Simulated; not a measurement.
**Single-point calculation of CH8GaNSi (charge +1)**

The run: single-point calculation of CH8GaNSi, charge +1, multiplicity 2. Method and program: UKS wB97M-V/x2c-TZVPPall.

Some settings of this run were made unusual or wrong on purpose. The geometry comes from this level: PBE0-D4/def2-TZVP.

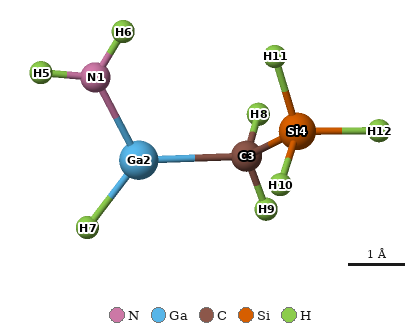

The structure (ball-and-stick view, seen at a tilt; atoms are numbered from 1 in the order of the input). Sticks mark near contacts. Bond lengths as drawn: C–Ga 1.97 Å, C–H 1.09 to 1.10 Å, C–Si 1.86 Å, Ga–H 1.56 Å, Ga–N 1.82 Å, H–N 1.01 Å and H–Si 1.49 Å.

## The input
```yaml
crystal:
  periodic: [false, false, false]
  atoms:
    - {symbol: N, position_ang: [-0.694773, 1.979738, -0.754233]}
    - {symbol: Ga, position_ang: [0.196061, 1.294865, 0.672472]}
    - {symbol: C, position_ang: [-0.040689, -0.629489, 1.011347]}
    - {symbol: Si, position_ang: [0.402205, -1.687653, -0.456532]}
    - {symbol: H, position_ang: [-0.650498, 2.944182, -1.035081]}
    - {symbol: H, position_ang: [-1.261384, 1.433306, -1.380589]}
    - {symbol: H, position_ang: [1.076249, 2.281354, 1.504847]}
    - {symbol: H, position_ang: [-1.094327, -0.801714, 1.257320]}
    - {symbol: H, position_ang: [0.552460, -0.923588, 1.880933]}
    - {symbol: H, position_ang: [1.810407, -1.442856, -0.877146]}
    - {symbol: H, position_ang: [-0.479006, -1.358587, -1.611588]}
    - {symbol: H, position_ang: [0.260195, -3.144659, -0.177749]}
basis:
  gaussian: {orbitals: x2c-TZVPPall, final_grid: {core_spheres: 1, valence_spheres: 1, degree: 5}}
total_charge: 1
magnetization: {spin_polarized: true, initial_magnetization: 1}
hamiltonian: {xc: {name: wB97M-V}}
```

Run as:
```bash
dft run in.yaml --threads 4 --pin off --events-out ev --progress --plain --max-ram 10444MiB
```

## What the program printed
```
Functional definition: wB97M-V
  name "wB97M-V"
  cite "Mardirossian & Head-Gordon, J. Chem. Phys. 144, 214110 (2016) doi:10.1063/1.4952647"
  cite "Becke, J. Chem. Phys. 107, 8554 (1997) doi:10.1063/1.475007"
  cite "Vydrov & Van Voorhis, J. Chem. Phys. 133, 244103 (2010) doi:10.1063/1.3521275"
  # Of w^i u^j: cxij and so on, Table III.
  parameter omega = 0.3/bohr
  parameter cx = 0.15
  parameter cx01 = 1.007
  parameter cx10 = 0.259
  parameter css00 = 0.443
  parameter css04 = -1.437
  parameter css10 = -4.535
  parameter css20 = -3.390
  parameter css43 = 4.278
  parameter cos00 = 1.000
  parameter cos10 = 1.358
  parameter cos20 = 2.924
  parameter cos21 = -8.812
  parameter cos60 = -1.390
  parameter cos61 = 9.142
  parameter b = 6.0
  parameter c = 0.01
  gx(w, u) = 1 - cx + cx01*u + cx10*w
  gss(w, u) = css00 + css04*u^4 + css10*w + css20*w^2 + css43*w^4*u^3
  gos(w, u) = cos00 + cos10*w + (cos20 + cos21*u)*w^2 + (cos60 + cos61*u)*w^6
  exchange = spin_sum(e_x_unif_sr(omega)*gx(b97_w, b97_u_x)) + cx*exact_x_sr(omega) + exact_x_lr(omega)
  correlation = spin_sum(e_c_pw_mod_same_spin*gss(b97_w, b97_u_same))
      + integral(e_c_pw_mod_opposite_spin*gos(b97_w_opposite, b97_u_opposite)) + vv10(b, c)
1509 factors; their error is unknown
369 factors; integrals over basis functions are off by at most 1.1e-5 eV
mean field evaluation 1: about -63418.8340 eV, gradient 6.0e1 eV
mean field evaluation 2: about -63406.6038 eV, gradient 7.5e1 eV
mean field evaluation 4: about -63433.1992 eV, gradient 5.3e0 eV
mean field evaluation 8: about -63433.5513 eV, gradient 9.4e-1 eV
mean field evaluation 16: about -63418.8435 eV, gradient 4.7e1 eV
mean field evaluation 32: about -63429.6187 eV, gradient 1.4e0 eV
mean field -63429.90352871 eV, -2331.0059603474 hartree, gradient 1.7e-5 eV, S^2 0.756749; 2 other end points of the search recorded, 0 dependent functions left out
reference -63429.90378390 eV, -2331.0059697252 hartree; 33, 32 occupied and 231, 232 virtual orbitals, 1509 factors
Total energy: -63429.90378390 eV, -2331.0059697252 hartree
Relativity: scalar
```

## What the run reported

| quantity | value |
| --- | --- |
| outcome | converged |
| total energy | −63429.9038 eV |
| ⟨S²⟩ | 0.757 |
| SCF solution under orbital rotations | stable |
| hardware | 4 threads of Arm Neoverse V1, 23 GiB of memory available, shared host |
| wall time | 39 s (CPU time 2.5 min) |
| peak memory | 1.5 GiB |

## What went wrong

This input holds a deliberate fault: grid. The program still converged, but the numbers can't be taken as results for the intended system.
